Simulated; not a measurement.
Consider Pd (Fm-3m), space group Fm-3m.

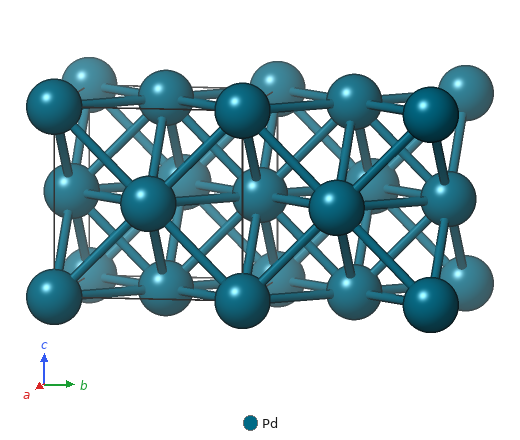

The structure (palladium blue). 1×2×1 conventional cells are drawn. Some periodic images of atoms are drawn too.

```xyz
1
Lattice="0.0000 1.9723 1.9723 1.9723 0.0000 1.9723 1.9723 1.9723 0.0000" Properties=species:S:1:pos:R:3 pbc="T T T"
Pd    0.0000    0.0000    0.0000
```

Computed with an electronic-structure code: DFT PBE, scalar-relativistic, plane waves, PAW. Run with cutoff 420 eV, 18×18×18 k-mesh, Methfessel-Paxton occupations, smearing width 0.2 eV, 24×24×24 scattering mesh, 6×6×6 q-mesh.

Question: What does the calculation give for the Eliashberg function α²F against phonon energy?

λ = 2∫α²F(ω)/ω dω weights soft modes most: the lower half of the spectrum holds 33 % of the area but 48 % of λ. Twice the integral of α²F/ω over this curve gives λ = 0.36, half of it from below 13.5 meV. Distinct peaks of the Eliashberg function α²F (α²F) stand at 14.3 and 24.1 meV; the one at 14.3 meV is strongest.

The Eliashberg function α²F has structure finer than the step of the table below, so its rows give means over 2 meV, whole bins alone (the curve runs from 0.104 to 26.6 meV). Peaks (meV: height): α²F 14.3: 0.234, 24.1: 0.142; α²F tr 14.7: 0.383, 24.1: 0.264.

Eliashberg function α²F against phonon energy; means over each step:

```tsv
phonon energy (meV)	α²F	α²F tr
2	0.00288	1.0e-3
4	0.0148	0.0120
6	0.0414	0.0390
8	0.0665	0.0577
10	0.0980	0.0857
12	0.145	0.155
14	0.224	0.341
16	0.192	0.336
18	0.133	0.238
20	0.0897	0.162
22	0.0555	0.0896
24	0.119	0.219
```

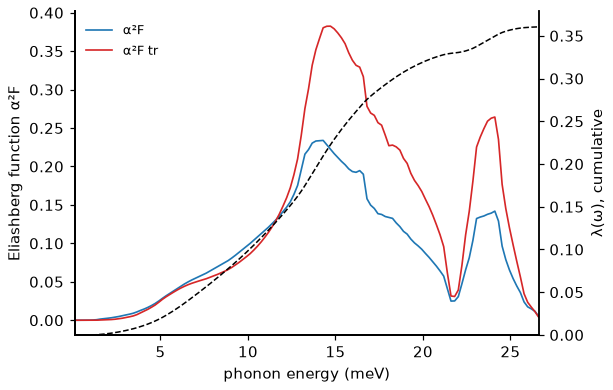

Eliashberg function α²F against phonon energy. The dashed line is the running λ.

Measured cost of this study's runs, whether or not they are used above (Pd, 1 atom, cutoff 420 eV), all on 1 × NVIDIA GB200 with 16 threads of Arm Neoverse V2, shared host:

| run | level | k-mesh | q-mesh | dense mesh | wall time |
| --- | --- | --- | --- | --- | --- |
| SCF | PBE, spin-polarised | 8×8×8 | – | – | 1.6 s |
| cell relaxation | PBE | 14×14×14 | – | – | 2.8 s |
| DFPT phonons and electron-phonon coupling | PBE | 18×18×18 | 6×6×6 | 24×24×24 | 65 s |
| DFPT phonons and electron-phonon coupling | PBE | 24×24×24 | 6×6×6 | 32×32×32 | 2.1 min |
| DFPT phonons and electron-phonon coupling | PBE | 24×24×24 | 8×8×8 | 44×44×44 | 7.3 min |

[Logs are printed without paths, hosts, clocks, repeated set-up lines and the standing remarks that a program may print on its own settings, such as how far it seeks lower states.]

[Hosts, paths, dates, database ids (printed as entryN), source tags and the programs' standing remarks are cut or masked in the printed files.]
